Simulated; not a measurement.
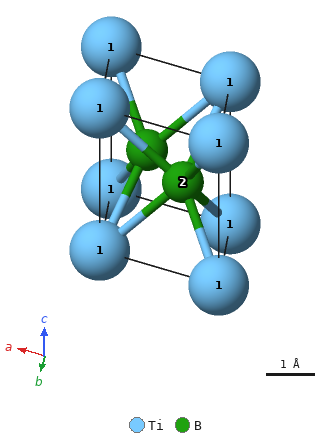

*The structure as given in the input (ball-and-stick view of the cell of the calculation, seen at an oblique angle; atoms are numbered from 1 in the order of the input). An atom can appear more than once, as a periodic image.*

Near neighbours in the periodic cell (some may lie outside the picture): Ti has 12 B at 2.40 Å; B has 3 B at 1.75 Å and 6 Ti at 2.40 Å.

**Field-gradient calculation of TiB2**

The run: field-gradient calculation of TiB2 (P6/mmm, 3 atoms in the cell). Method and program: DFT, PBEsol, all-electron PAW with datasets made for the crystal, scalar-relativistic, no spin polarisation.

The structure derives from an entry of the Crystallography Open Database. It belongs to a series of runs on one base structure; here: zz strain of +2 %, crystal datasets. Figures and captions count atoms from 1; the log counts them from 0 in places.

The input
```yaml
crystal:
  lattice:
    - [3.0291982016, 0.0, 0.0]
    - [-1.5145991008, 2.6233625957, 0.0]
    - [0.0, 0.0, 3.292968]
  atoms:
    - { symbol: Ti, position: [0.0, 0.0, 0.0] }
    - { symbol: B, position: [0.3333333333, 0.6666666667, 0.5] }
    - { symbol: B, position: [0.6666666667, 0.3333333333, 0.5] }
kpoints:
  mp_grid: { grid: [14, 14, 11] }
scf:
  occupations: { method: fermi_dirac, width: 0.03 }
hamiltonian:
  xc: pbesol
  pseudopotentials: { kind: all_electron, datasets: crystal }
output:
  forces: true
  stress: true
  eigenvalues: true
  efg: { contact_densities: true }
```

Machine: 1 thread of Arm Neoverse V1, 24 GiB of memory available, shared host.

Command:
```bash
dft run input.yaml --threads 1 --pin off --max-ram 4096MiB --backend cpu --events-out ev --progress --plain --runs-dir out
```

The program's output
```
hamiltonian.pseudopotentials.datasets: crystal makes datasets for this crystal and solves the spheres of its atoms anew in each pass: cutoff 360.0 eV, the density's 1440.0 eV; recipe ca0ba9a290c1.33, for an error of 0.50 meV an atom under PBE, 1.5 meV for the cell; an energy difference from a run of another recipe may be off by several times the error for the cell, under r2SCAN by more, where some 0.1 meV an atom stays at smaller errors; B in spheres of 0.873 Å, 3 of its electrons in bands; Ti in spheres of 1.376 Å, 4 of its electrons in bands, 8 on its site; only band paths and densities of states list, in semicore columns, the levels of the semicore shells that are solved separately: 3s of Ti, 3p of Ti
Engine: dft, aarch64-unknown-linux-gnu
Pseudopotentials: kind: all_electron
Pseudopotential: Ti, paw, valence charge 12, recommended cutoff 360 eV (normal), crystal/all_electron/pbesol/scalar/gaussian/Ti, Koelling and Harmon's equation, gaussian nucleus
Pseudopotential: B, paw, valence charge 3, recommended cutoff 360 eV (normal), crystal/all_electron/pbesol/scalar/gaussian/B, Koelling and Harmon's equation, gaussian nucleus
Functional definition: PBEsol
  exchange = pbesol_x
  correlation = pbesol_c
Crystal: 3 atoms, lattice volume = 26.168 Å³
Basis set: ecut = 360 eV, 395 PW (Γ), exchange–correlation on 40×40×48 points (8 copies of the dense FFT grid, shifted against one another)
Bands: 9, of which v1, the nominal top of the filled ones, is band 5 counted from 1 (4 counted from 0)
Symmetry: 24 space group operations
Space group: P6/mmm (ITA 191), of the structure as read, at distance tolerance 3.0e-5 Å
k-points: 144 of 2156
Non-local potential: Ti, projectors of the file, l = 0: 1, l = 1: 1, l = 2: 2
Non-local potential: B, projectors of the file, l = 0: 1, l = 1: 1
PAW form: soft (Blöchl's): semilocal exchange-correlation on the pseudo side does not see the compensation charge
PAW one-centre angular grid: Ti, 590 points (default); XC on its mesh's 1951 points in the sphere
PAW one-centre angular grid: B, 110 points (default); XC on its mesh's 1931 points in the sphere
Initial density: superposition of atomic densities (neutral atoms: chi_scale 0, normalization atom)
Initial wavefunctions: pseudopotential atomic-orbital guess
Functional: x = pbesol(κ = 0.804, μ = 0.12345679012345678), c = pbesol(β = 0.046)
iter 1 solved again at ethr=5.95e-2 eV; its pass at ethr=1.00e-1 eV (dr2=5.95e0 eV) is discarded
SCF iter   1: F=—  HF=-24558.286111 eV  |F-HF|=—  |Δ(HF+E_count)|=         —  Δρ=1.25e-1  dr2=6.72e0  ethr=5.95e-2  ⟨swp⟩=2.0  Hψ=8163  notcnv=0
preconditioner: auto → none  [metal: Δε(μ)=0.016 eV  Ē_g=9.665 eV  σ=0.030 eV  W_gap=0.13  n_scr=2 (ndim 8)  ℏωp=23.0 eV  f_vac=0.000  D(μ)=0.49/eV (n_scr^D=0)  sad-step TF]
SCF iter   2: F=—  HF=-24556.927031 eV  |F-HF|=—  |Δ(HF+E_count)|=    1.36e0  Δρ=3.95e-2  dr2=6.75e-1  ethr=5.95e-2  ⟨swp⟩=3.2  Hψ=3051  notcnv=0  defer=4
SCF iter   3: F=—  HF=-24556.842148 eV  |F-HF|=—  |Δ(HF+E_count)|=   8.49e-2  Δρ=1.51e-2  dr2=8.05e-2  ethr=6.75e-3  ⟨swp⟩=3.8  Hψ=3873  notcnv=0  defer=3
SCF iter   4: F=—  HF=-24556.829737 eV  |F-HF|=—  |Δ(HF+E_count)|=   1.24e-2  Δρ=1.04e-2  dr2=5.67e-2  ethr=8.05e-4  ⟨swp⟩=3.8  Hψ=4863  notcnv=0  defer=1
SCF iter   5: F=—  HF=-24556.816483 eV  |F-HF|=—  |Δ(HF+E_count)|=   1.33e-2  Δρ=3.84e-3  dr2=7.47e-3  ethr=5.67e-4  ⟨swp⟩=2.0  Hψ=2596  notcnv=0  defer=1
iter 6 solved again at ethr=5.51e-6 eV; its pass at ethr=7.47e-5 eV (dr2=5.51e-4 eV) is discarded
SCF iter   6: F=—  HF=-24556.817285 eV  |F-HF|=—  |Δ(HF+E_count)|=   8.02e-4  Δρ=1.04e-3  dr2=5.12e-4  ethr=5.51e-6  ⟨swp⟩=2.1  Hψ=6147  notcnv=0  defer=2
SCF iter   7: F=—  HF=-24556.817181 eV  |F-HF|=—  |Δ(HF+E_count)|=   1.04e-4  Δρ=9.05e-5  dr2=1.21e-6  ethr=5.12e-6  ⟨swp⟩=3.0  Hψ=2228  notcnv=0  defer=1
SCF iter   8: F=—  HF=-24556.817192 eV  |F-HF|=—  |Δ(HF+E_count)|=   1.16e-5  Δρ=8.87e-5  dr2=2.89e-6  ethr=1.21e-8  ⟨swp⟩=4.0  Hψ=3284  notcnv=0  defer=1
SCF iter   9: F=—  HF=-24556.817192 eV  |F-HF|=—  |Δ(HF+E_count)|=   6.64e-7  Δρ=2.50e-5  dr2=2.10e-7  ethr=1.21e-8  ⟨swp⟩=3.1  Hψ=2256  notcnv=0
SCF iter  10: F=-24556.817192 eV  HF=-24556.817192 eV  |F-HF|=4.26e-9  |Δ(HF+E_count)|=   4.60e-8  Δρ=4.97e-6  dr2=5.66e-9  ethr=2.10e-9  ⟨swp⟩=3.2  Hψ=2294  notcnv=0  defer=1
SCF 1 converged in 10 iterations: F = -24556.817201 eV  dr2 = 5.66e-9
  Residual-converged pass: ⟨swp⟩=4.1  Hψ=3211  notcnv=0  max |occ|·‖R‖ = 6.5e-6 eV (tolerance 6.5e-6 eV)  dr2=6.15e-9  dr2_onsite=3.28e-9  max |Δocc| = 3.4e-9
  greatest PAW one-centre occupation: 0.256 electrons in one spin orbital (limit 2), on the B atom at site 2 (counted from 0), in its partial waves of l = 0
```

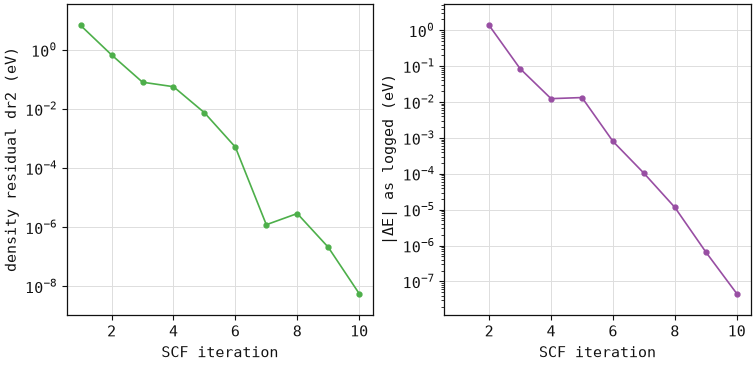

*Convergence of the self-consistent field: density residual dr2 and size of the energy change against the SCF iteration.*

The residual comes down, with one marked jump up, by a factor of about 2.5, at step 8.

```
SCF converged after 10 iterations
Free energy (F): -24556.817201 eV
Harris-Foulkes:  -24556.817201 eV  (|F-HF|=4.26e-9)
Internal energy: -24556.816248 eV  (E = F + TS)
E sigma→0 (E₀):  -24556.816724 eV
Entropy (-TS):   -0.000953 eV (-0.318 meV/atom)
Past the cutoff: the bands carry plane waves up to 1.75 times it, of which those up to 1.5 times it add -0.000508 eV an atom, each by itself; the spheres take 0.000119 eV an atom off the energy for waves past 1.75 times it
By the cutoff:   a pressure is off by up to 0.007 GPa (1.2 times the spheres' own share and the shells' term, over an atom's volume, and 0.004 GPa: a bound that held against runs at twice the plane waves)
Past the cutoffs: a stress includes 0.0033 GPa for waves and charges beyond them, in addition to the slope of what the spheres take
In the spheres:  the bands' charges fall short by 5.1e-7 e at most (sound up to 1e-3), those of shells solved beside the bands by 5.5e-7 e (sound up to 5e-4)
Fermi energy:    15.231593 eV
--- Per-component energies (eV) ---
  E_band       = 98.888533
  E_kinetic    = 141.802327
  E_local      = -462.245953  (includes V_loc(G=0)·N_el)
  E_nonlocal   = 24.949087
  E_hartree    = 296.268464
  E_xc         = -116.874277
  E_vxc        = -129.175186  (∫ρ·V_xc dr)
  E_paw        = -25120.519047  (= ΣΔE_a)
  E_vpaw       = -2135.718293  (= ΣTr[D̂ρ^β])
  E_ewald      = -1386.934489
  E_smearing   = -0.000953  (= −TS)
  E_closure    = 2066.737639  (closes the sum)
  Σ components = -24556.817201   (vs F -24556.817201, Δ=0.00e0)
  The terms above E_closure are by the made datasets' own strengths, without shells solved beside the bands.
--- Forces (eV/Å), atoms counted from 1 ---
  atom   1  Ti     0.00000000     0.00000000     0.00000000
  atom   2  B     -0.00000000     0.00000000     0.00000000
  atom   3  B      0.00000000     0.00000000     0.00000000
  max |Σ_I F_I| component: 1.85e-17 eV/Å
--- Stress (GPa, compression-positive) ---
       -5.965021      -0.000000       0.000000
        0.000000      -5.965021       0.000000
        0.000000       0.000000     -15.421376
  P = ⅓ Tr σ = -9.1171 GPa (-91.171 kbar)
  It holds what live shells' own plane waves past their cutoff add
--- PAW observables at the nuclei: V_zz in 10²¹ V/m², potentials from the cell's mean, atoms counted from 1 ---
  atom   1  Ti V_zz =    +2.406479   η = 0.0000   by run symmetry: allowed
            electrostatic potential = -2530.842488 V   contact ρ = 56683.383394 e/Å³
  atom   2  B  V_zz =    +0.418653   η = 0.0000   by run symmetry: allowed
            electrostatic potential = -330.287743 V   contact ρ = 481.511226 e/Å³
  atom   3  B  V_zz =    +0.418653   η = 0.0000   by run symmetry: allowed
            electrostatic potential = -330.287743 V   contact ρ = 481.511226 e/Å³
--- Band table (eV; the first three rows and the last of 144) ---
  k-point 0: bands = ["1.8081", "12.6826", "12.7748", "12.7748", "13.0440", "17.0396", "17.0396"]
  k-point 1: bands = ["1.9124", "11.6994", "12.8576", "12.8576", "13.9165", "16.7966", "16.7966"]
  k-point 2: bands = ["2.2119", "10.5078", "13.1033", "13.1033", "14.8159", "16.2794", "16.2794"]
  k-point 143: bands = ["6.4496", "7.0700", "9.4760", "12.0821", "12.1283", "17.5565", "19.0226"]
```

Key numbers

- outcome: converged
- space group (tolerance 0.01 Å): P6/mmm (191)
- electrons in bands (core shells apart): 10
- free energy: −24556.8172 eV
- Fermi energy: 15.232 eV
- pressure: −9.12 GPa
- field gradient V_zz (10²¹ V/m²): Ti 2.41, B 0.42, B 0.42
- largest force (length of the vector): under 0.001 eV/Å
- wall time: 16 s
- peak memory: 0.56 GiB
